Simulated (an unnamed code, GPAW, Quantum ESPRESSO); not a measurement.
# Angle-resolved view of monolayer PbSnS2, part 5 of 9

Wanted: the bands by layer, the work function or ionisation potential, and valence spectra of monolayer PbSnS2.

unnamed code, Quantum ESPRESSO 7.5 and GPAW 26.7.0; DFT, PBEsol, plane-wave PAW, default files, scalar-relativistic (the session's first sound run).

So far, gap on the k-mesh (eV): step 3 (relaxing the atoms, PBEsol) 1.72; step 4 (layer-resolved bands, DOS and potential, PBEsol) 1.72; step 5 (with spin–orbit coupling, PBEsol spin-orbit) 1.48; step 6 (the same cell in Quantum ESPRESSO) 1.71.

### Step 8. Projected DOS and spectra

Level of this step: DFT, PBEsol, plane waves, ultrasoft GBRV pseudopotentials, scalar-relativistic (Quantum ESPRESSO).

projwfc.x splits the states by atom and shell, which the spectra need, since each shell has its own cross section.

The input, projwfc.in:

```
&projwfc
  prefix = 'pes'
  outdir = './tmp'
  filpdos = 'pes'
  ngauss = 0
  degauss = 0.00882
  DeltaE = 0.05
  Emin = -30.11
  Emax = 11.89
/
```

Run with:

```sh
OMP_NUM_THREADS=1 mpirun -n 4 projwfc.x -in projwfc.in > projwfc.out
```

Output:

```text
[banner, memory and clock lines left out]
Program PROJWFC v.7.5 starts

          URL

     ./tmp/pes.save/

     IMPORTANT: XC functional enforced from input :
     Exchange-correlation= PBESOL
                           (   1   4  10   8   0   0   0)
     Any further DFT definition will be discarded
     Please, verify this is what you really want

     Check: negative core charge=   -0.000004

     negative rho (up, down):  1.933E-02 0.000E+00

     Adding external electric field

     Computed dipole along edir(3) :
        Dipole                0.1234 Ry au,          0.3138 Debye
        Dipole field          0.0007 Ry au,

        Potential amp.       -0.0472 Ry
        Total length         32.4398 bohr

     Gaussian broadening (read from input): ngauss,degauss=   0    0.008820

     Calling projwave ....
     one sub-group per band group will be used

     linear algebra parallelized on   4 procs

  Problem Sizes
  natomwfc =           26
  nx       =           13
  nbnd     =           28
  nkstot   =           20
  npwx     =         2322
  nkb      =           72

     Atomic states used for projection
     (read from pseudopotential files):

     state #   1: atom   1 (Pb ), wfc  1 (l=2 m= 1)
     state #   2: atom   1 (Pb ), wfc  1 (l=2 m= 2)
     state #   3: atom   1 (Pb ), wfc  1 (l=2 m= 3)
     state #   4: atom   1 (Pb ), wfc  1 (l=2 m= 4)
     state #   5: atom   1 (Pb ), wfc  1 (l=2 m= 5)
     state #   6: atom   1 (Pb ), wfc  2 (l=0 m= 1)
     state #   7: atom   1 (Pb ), wfc  3 (l=1 m= 1)
     state #   8: atom   1 (Pb ), wfc  3 (l=1 m= 2)
     state #   9: atom   1 (Pb ), wfc  3 (l=1 m= 3)
     state #  10: atom   2 (S  ), wfc  1 (l=0 m= 1)
     state #  11: atom   2 (S  ), wfc  2 (l=1 m= 1)
     state #  12: atom   2 (S  ), wfc  2 (l=1 m= 2)
     state #  13: atom   2 (S  ), wfc  2 (l=1 m= 3)
     state #  14: atom   3 (S  ), wfc  1 (l=0 m= 1)
     state #  15: atom   3 (S  ), wfc  2 (l=1 m= 1)
     state #  16: atom   3 (S  ), wfc  2 (l=1 m= 2)
     state #  17: atom   3 (S  ), wfc  2 (l=1 m= 3)
     state #  18: atom   4 (Sn ), wfc  1 (l=2 m= 1)
     state #  19: atom   4 (Sn ), wfc  1 (l=2 m= 2)
     state #  20: atom   4 (Sn ), wfc  1 (l=2 m= 3)
     state #  21: atom   4 (Sn ), wfc  1 (l=2 m= 4)
     state #  22: atom   4 (Sn ), wfc  1 (l=2 m= 5)
     state #  23: atom   4 (Sn ), wfc  2 (l=0 m= 1)
     state #  24: atom   4 (Sn ), wfc  3 (l=1 m= 1)
     state #  25: atom   4 (Sn ), wfc  3 (l=1 m= 2)
     state #  26: atom   4 (Sn ), wfc  3 (l=1 m= 3)

 k =   0.0000000000  0.0000000000  0.0000000000
==== e(   1) =   -21.34033 eV ====
     psi = 0.894*[#  21]+0.068*[#  20]+0.036*[#  18]
    |psi|^2 = 1.000
==== e(   2) =   -21.32928 eV ====
     psi = 0.939*[#  22]+0.056*[#  19]+0.003*[#  18]
    |psi|^2 = 1.000
==== e(   3) =   -21.32205 eV ====
     psi = 0.864*[#  18]+0.066*[#  21]+0.061*[#  20]+0.004*[#  22]+0.002*[#  10]
          +0.001*[#  11]+0.001*[#  14]
    |psi|^2 = 1.000
==== e(   4) =   -21.28160 eV ====
     psi = 0.553*[#  20]+0.344*[#  19]+0.056*[#  18]+0.026*[#  21]+0.020*[#  22]

    |psi|^2 = 1.000
==== e(   5) =   -21.28037 eV ====
     psi = 0.600*[#  19]+0.317*[#  20]+0.036*[#  22]+0.034*[#  18]+0.013*[#  21]

    |psi|^2 = 1.000
==== e(   6) =   -17.06987 eV ====
     psi = 0.959*[#   1]+0.012*[#   3]+0.011*[#  14]+0.009*[#  10]+0.004*[#   4]
          +0.004*[#  15]
    |psi|^2 = 1.000
==== e(   7) =   -17.00901 eV ====
     psi = 0.995*[#   4]+0.005*[#   1]
    |psi|^2 = 1.000
==== e(   8) =   -16.97126 eV ====
     psi = 0.997*[#   5]+0.002*[#   2]
    |psi|^2 = 1.000
==== e(   9) =   -16.94431 eV ====
     psi = 0.991*[#   2]+0.006*[#   3]+0.002*[#   5]
    |psi|^2 = 1.000
==== e(  10) =   -16.94333 eV ====
     psi = 0.980*[#   3]+0.011*[#   1]+0.006*[#   2]
    |psi|^2 = 1.000
==== e(  11) =   -13.74079 eV ====
     psi = 0.383*[#  10]+0.291*[#  14]+0.157*[#   6]+0.096*[#  23]+0.033*[#   7]
          +0.028*[#  24]+0.007*[#  15]+0.003*[#  11]
    |psi|^2 = 0.999
==== e(  12) =   -12.18585 eV ====
     psi = 0.491*[#  14]+0.371*[#  10]+0.030*[#  23]+0.030*[#   7]+0.026*[#   6]
          +0.019*[#   1]+0.017*[#  24]+0.004*[#  26]+0.003*[#  18]+0.002*[#  15]
          +0.002*[#  11]+0.001*[#   9]
    |psi|^2 = 0.998
==== e(  13) =    -7.62110 eV ====
     psi = 0.609*[#   6]+0.156*[#  23]+0.101*[#  10]+0.068*[#  15]+0.046*[#  11]
          +0.005*[#  17]+0.005*[#   7]+0.004*[#  13]+0.001*[#  14]+0.001*[#  24]

    |psi|^2 = 0.996
==== e(  14) =    -5.47761 eV ====
     psi = 0.441*[#  23]+0.166*[#  11]+0.147*[#  14]+0.099*[#   6]+0.093*[#  10]
          +0.023*[#  15]+0.012*[#  17]+0.009*[#   7]+0.005*[#  24]+0.001*[#   9]

    |psi|^2 = 0.998
==== e(  15) =    -4.04132 eV ====
     psi = 0.279*[#  15]+0.181*[#  11]+0.162*[#   7]+0.156*[#  24]+0.131*[#  23]
          +0.046*[#   6]+0.027*[#  17]+0.005*[#  26]+0.002*[#   1]
    |psi|^2 = 0.991
==== e(  16) =    -3.59639 eV ====
     psi = 0.368*[#  12]+0.357*[#  16]+0.142*[#  25]+0.126*[#   8]
    |psi|^2 = 0.995
[...]
psi = 0.446*[#  13]+0.259*[#  17]+0.148*[#   9]+0.107*[#  26]+0.011*[#  15]
          +0.010*[#  23]+0.006*[#  24]+0.005*[#  11]+0.001*[#   7]
[...]
psi = 0.427*[#  12]+0.417*[#  16]+0.079*[#  25]+0.073*[#   8]
[...]
psi = 0.485*[#  17]+0.338*[#  13]+0.086*[#  26]+0.052*[#   9]+0.016*[#  15]
          +0.007*[#  23]+0.004*[#   6]+0.003*[#  24]+0.002*[#   7]
[...]
psi = 0.395*[#  15]+0.384*[#  11]+0.095*[#  23]+0.042*[#   6]+0.035*[#  24]
          +0.023*[#   7]+0.007*[#  14]+0.004*[#  17]+0.004*[#  26]+0.002*[#  10]

[...]
psi = 0.462*[#   7]+0.360*[#  24]+0.026*[#  15]+0.021*[#  14]+0.018*[#  23]
          +0.011*[#  10]+0.008*[#   6]+0.006*[#  11]+0.003*[#  26]+0.002*[#  17]
          +0.001*[#   9]+0.001*[#  13]
[...]
psi = 0.319*[#  26]+0.074*[#  17]+0.007*[#  24]+0.004*[#  13]+0.004*[#  14]
          +0.002*[#  23]+0.002*[#   7]+0.002*[#  11]
[...]
psi = 0.090*[#  24]+0.048*[#   7]+0.041*[#  11]+0.024*[#  15]+0.006*[#  10]
          +0.006*[#  26]+0.004*[#   9]+0.003*[#  14]+0.001*[#  13]+0.001*[#  23]

[...]
psi = 0.232*[#   9]+0.080*[#  26]+0.064*[#   7]+0.049*[#  24]+0.045*[#  13]
          +0.030*[#  11]+0.027*[#  15]+0.010*[#  17]+0.008*[#  14]+0.006*[#  10]
          +0.001*[#   6]+0.001*[#  23]
[...]
+0.034*[#  15]+0.032*[#  11]+0.016*[#  17]+0.002*[#   8]+0.002*[#  25]
          +0.002*[#  14]+0.002*[#  10]
[...]
psi = 0.420*[#  25]+0.393*[#   8]+0.084*[#  16]+0.061*[#  12]
[...]
+0.007*[#  15]+0.004*[#  12]+0.004*[#   6]
[...]
psi = 0.028*[#  24]+0.007*[#  11]+0.002*[#   7]
[...]
k =   0.1666666667  0.3294759743  0.0000000000
[...]
+0.004*[#  15]+0.004*[#  10]+0.001*[#  13]
[...]
psi = 0.990*[#   2]+0.006*[#   3]+0.002*[#   4]
[...]
+0.004*[#   8]+0.003*[#   5]+0.002*[#  18]
[...]
+0.003*[#  26]+0.003*[#   7]+0.001*[#  12]
[...]
+0.011*[#  24]+0.007*[#  23]+0.004*[#   7]+0.002*[#  15]
[...]
+0.017*[#  26]+0.017*[#  12]+0.004*[#  10]+0.002*[#  14]
[...]
+0.003*[#  24]+0.002*[#  14]+0.002*[#   6]+0.001*[#  11]
[...]
k =   0.1666666667 -0.4937864093  0.0000000000
[...]
psi = 0.992*[#   2]+0.005*[#   4]
[...]
+0.003*[#  15]+0.003*[#   8]+0.002*[#  18]+0.002*[#  25]
[...]
+0.009*[#  14]+0.002*[#  25]+0.002*[#  10]+0.002*[#   1]
[...]
psi = 0.002*[#  13]
[...]
k =   0.1666666667 -0.3291339326  0.0000000000
[...]
psi = 0.987*[#   2]+0.009*[#   3]+0.002*[#   4]
[...]
k =   0.1666666667 -0.1644814559  0.0000000000
[...]
psi = 0.028*[#  24]+0.007*[#  11]+0.002*[#   7]
[...]
k =   0.3333333333  0.0003420417  0.0000000000
[...]
psi = 0.994*[#   2]+0.003*[#   4]
[...]
psi = 0.966*[#   3]+0.021*[#   1]+0.012*[#   4]
[...]
k =   0.3333333333  0.1649945185  0.0000000000
[...]
k =   0.3333333333  0.3296469952  0.0000000000
[...]
k =   0.3333333333 -0.4936153885  0.0000000000
[...]
k =   0.3333333333 -0.3289629117  0.0000000000
[...]
k =   0.3333333333 -0.1643104350  0.0000000000
[...]
+0.009*[#  15]+0.008*[#  10]+0.004*[#  24]+0.001*[#   5]
[...]
+0.003*[#   8]
[...]
+0.002*[#  17]
[...]
+0.004*[#  14]
[...]
k =  -0.5000000000 -0.0005130626  0.0000000000
[...]
psi = 0.956*[#  22]+0.040*[#  19]+0.002*[#  17]
[...]
+0.003*[#  12]
[...]
+0.004*[#  11]+0.002*[#  18]+0.001*[#   5]+0.001*[#   2]
[...]
+0.002*[#   7]
[...]
k =  -0.5000000000  0.1641394141  0.0000000000
[...]
psi = 0.736*[#  20]+0.167*[#  18]+0.092*[#  21]+0.004*[#  19]
[...]
psi = 0.884*[#   4]+0.084*[#   3]+0.024*[#   1]+0.006*[#   2]
[...]
+0.009*[#  12]+0.004*[#  15]+0.002*[#  22]+0.001*[#   9]
[...]
+0.002*[#  13]
[...]
+0.026*[#   6]+0.016*[#  14]+0.010*[#   7]+0.002*[#   1]
[...]
+0.002*[#   7]
[...]
+0.002*[#  26]
[...]
psi = 0.002*[#  12]
[...]
k =  -0.5000000000  0.3287918909  0.0000000000
[...]
psi = 0.968*[#  22]+0.027*[#  19]+0.003*[#  14]
[...]
psi = 0.764*[#  21]+0.192*[#  20]+0.043*[#  18]
[...]
psi = 0.966*[#  19]+0.027*[#  22]+0.003*[#  20]+0.002*[#  21]
[...]
psi = 0.711*[#  20]+0.180*[#  18]+0.103*[#  21]+0.005*[#  19]
[...]
psi = 0.973*[#   5]+0.021*[#  10]+0.002*[#  13]+0.002*[#   2]
[...]
psi = 0.997*[#   2]+0.002*[#   5]
[...]
psi = 0.842*[#   3]+0.131*[#   4]+0.026*[#   1]
[...]
psi = 0.865*[#   4]+0.121*[#   3]+0.013*[#   1]
[...]
+0.003*[#  22]+0.003*[#  15]+0.003*[#  12]+0.001*[#   9]+0.002*[#  10]

[...]
+0.003*[#  11]+0.002*[#  16]+0.002*[#  18]+0.002*[#  14]
[...]
+0.010*[#  13]+0.008*[#   8]
[...]
+0.017*[#  15]+0.010*[#  14]+0.002*[#   7]+0.002*[#  13]+0.001*[#   8]

[...]
+0.060*[#  11]+0.008*[#  10]+0.005*[#  24]+0.002*[#  12]+0.002*[#  17]
          +0.001*[#   9]+0.001*[#  25]
[...]
+0.038*[#  24]+0.027*[#  17]+0.026*[#  12]+0.018*[#  23]+0.013*[#  10]
          +0.013*[#   9]+0.010*[#  25]+0.008*[#  15]+0.003*[#   6]+0.002*[#   7]

[...]
+0.026*[#   6]+0.025*[#  16]+0.021*[#   7]+0.020*[#  13]+0.019*[#  11]
          +0.013*[#  26]+0.008*[#  14]+0.006*[#   8]+0.003*[#  24]+0.002*[#  23]
          +0.001*[#  10]+0.001*[#   1]
[...]
+0.018*[#   9]+0.010*[#  25]+0.007*[#  14]+0.002*[#   1]
[...]
+0.050*[#  10]+0.025*[#  16]+0.005*[#  23]
[...]
+0.021*[#  16]+0.016*[#  23]+0.003*[#  10]
[...]
+0.040*[#  12]+0.007*[#   6]+0.004*[#  14]
[...]
+0.010*[#  14]+0.005*[#  15]+0.004*[#   6]
[...]
+0.017*[#  23]+0.007*[#  10]+0.006*[#  11]
[...]
+0.004*[#  23]+0.003*[#  11]+0.002*[#  10]
[...]
+0.003*[#  15]+0.002*[#   6]+0.002*[#  14]
[...]
k =  -0.5000000000 -0.4944704928  0.0000000000
[...]
psi = 0.971*[#  22]+0.024*[#  19]+0.004*[#  14]
[...]
psi = 0.601*[#  21]+0.254*[#  20]+0.143*[#  18]
[...]
psi = 0.968*[#  19]+0.024*[#  22]+0.004*[#  20]+0.002*[#  21]
[...]
psi = 0.697*[#  20]+0.186*[#  18]+0.109*[#  21]+0.006*[#  19]
[...]
psi = 0.970*[#   5]+0.027*[#  10]+0.001*[#  24]
[...]
psi = 0.936*[#   1]+0.046*[#   3]+0.011*[#  14]+0.004*[#  15]
[...]
psi = 0.998*[#   2]
[...]
psi = 0.942*[#   3]+0.047*[#   1]+0.010*[#   4]
[...]
psi = 0.990*[#   4]+0.010*[#   3]
[...]
+0.004*[#  22]+0.003*[#  15]
[...]
psi = 0.877*[#  10]+0.042*[#  24]+0.040*[#  23]+0.029*[#   5]+0.003*[#   8]
          +0.003*[#  11]+0.002*[#  18]
    |psi|^2 = 0.998
==== e(  13) =    -7.82400 eV ====
     psi = 0.834*[#   6]+0.078*[#  15]+0.056*[#  14]+0.015*[#  12]+0.006*[#  25]
          +0.004*[#  17]+0.003*[#   9]
    |psi|^2 = 0.996
==== e(  14) =    -6.58440 eV ====
     psi = 0.629*[#  23]+0.120*[#  11]+0.119*[#  16]+0.036*[#  10]+0.030*[#  26]
          +0.028*[#  13]+0.028*[#   8]+0.002*[#  24]
    |psi|^2 = 0.994
==== e(  15) =    -5.17123 eV ====
     psi = 0.306*[#  12]+0.246*[#  17]+0.241*[#   9]+0.164*[#  25]+0.015*[#   6]
          +0.008*[#  14]+0.007*[#  15]+0.002*[#   7]+0.002*[#  13]+0.001*[#   8]

    |psi|^2 = 0.995
==== e(  16) =    -5.00271 eV ====
     psi = 0.309*[#  13]+0.227*[#   8]+0.138*[#  26]+0.136*[#  16]+0.108*[#  23]
          +0.058*[#  11]+0.012*[#  10]+0.002*[#  12]+0.001*[#   9]
    |psi|^2 = 0.994
==== e(  17) =    -3.72626 eV ====
     psi = 0.335*[#  16]+0.255*[#  13]+0.186*[#  26]+0.128*[#   8]+0.072*[#  11]
          +0.017*[#  24]+0.001*[#  23]
    |psi|^2 = 0.997
==== e(  18) =    -3.68401 eV ====
     psi = 0.366*[#  17]+0.273*[#  12]+0.183*[#  25]+0.137*[#   9]+0.023*[#  15]
          +0.011*[#   7]+0.001*[#  14]
    |psi|^2 = 0.997
==== e(  19) =    -2.27544 eV ====
     psi = 0.682*[#  15]+0.193*[#   7]+0.074*[#   6]+0.013*[#  12]+0.013*[#  17]
          +0.008*[#  14]+0.006*[#   9]+0.002*[#   1]+0.002*[#  25]
    |psi|^2 = 0.994
==== e(  20) =    -2.08637 eV ====
     psi = 0.530*[#  11]+0.205*
```

Numbers from this step:

```
gap from the DOS mesh                          : 1.711 eV
share of occupied states in no projected shell : 0.0031 of the occupied states in the window
```

Simulated valence spectra by photon energy, shown to 13 eV, since a deeper line would dwarf them at some energies; the 100 % can be that line's tail at the edge; this run's widths, added to any smearing of the DOS itself: Gaussian 0.2 eV, Lorentzian 0.05 eV plus 0.05 an eV of depth. The intensity by binding energy, zero at the valence-band maximum; values in % of the maximum within 13 eV:

```
binding energy (eV)  21.2 eV  40.8 eV  1486.7 eV  5414.7 eV  9251.7 eV
                 -1    0.871     2.27       1.59       1.47       1.39
                  0     23.0     12.7       18.2       21.7       25.8
                  1     63.8     30.6       33.3       37.4       46.0
                  2     93.6     44.1       39.5       32.6       35.1
                  3     72.5     37.5       32.8       30.9       33.6
                  4     25.3     17.2       14.0       15.1       16.8
                  5     4.36     8.09       9.36       12.1       14.3
                  6     11.1     16.1       29.1       43.2       54.3
                  7     7.74     11.6       20.8       34.5       45.8
                  8     11.2     13.3       26.1       45.9       62.8
                  9     1.06     11.7       8.45       9.69       10.1
                 10    0.432     16.8       11.3       11.4       10.6
                 11        -     38.5       32.5       32.4       30.3
                 12        -     87.7       83.7       85.0       82.1
```

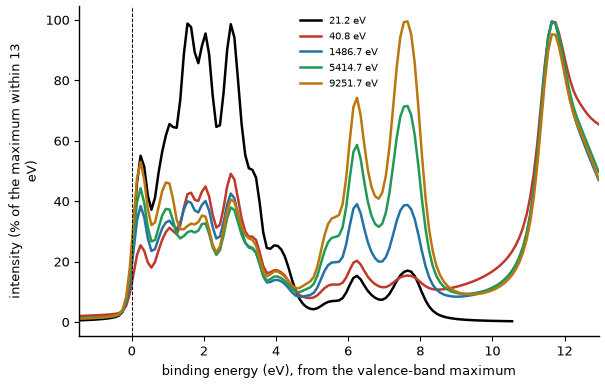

Intensity against binding energy.

Spectra as before, but with a recipe of its own (widths, and in some runs the light), which changes peak heights and what is resolved: Gaussian 0.2 eV, Lorentzian 0.05 eV plus 0.05 times the binding energy, linear light, analyser at 0°, emission 0° from the normal, Fermi edge at 77 K; some photon energies differ too.

(Part 5 of 9 ends here.)

[Logs are printed without paths, hosts, clocks, repeated set-up lines and the standing remarks that a program may print on its own settings, such as how far it seeks lower states.]

[Hosts, paths, dates, database ids (printed as entryN), source tags and the programs' standing remarks are cut or masked in the printed files.]

[Maps of the electrostatic potential energy from the unnamed code leave out the sawtooth potential of an applied field or a dipole correction, so their vacuum need not be flat; work functions include it.]
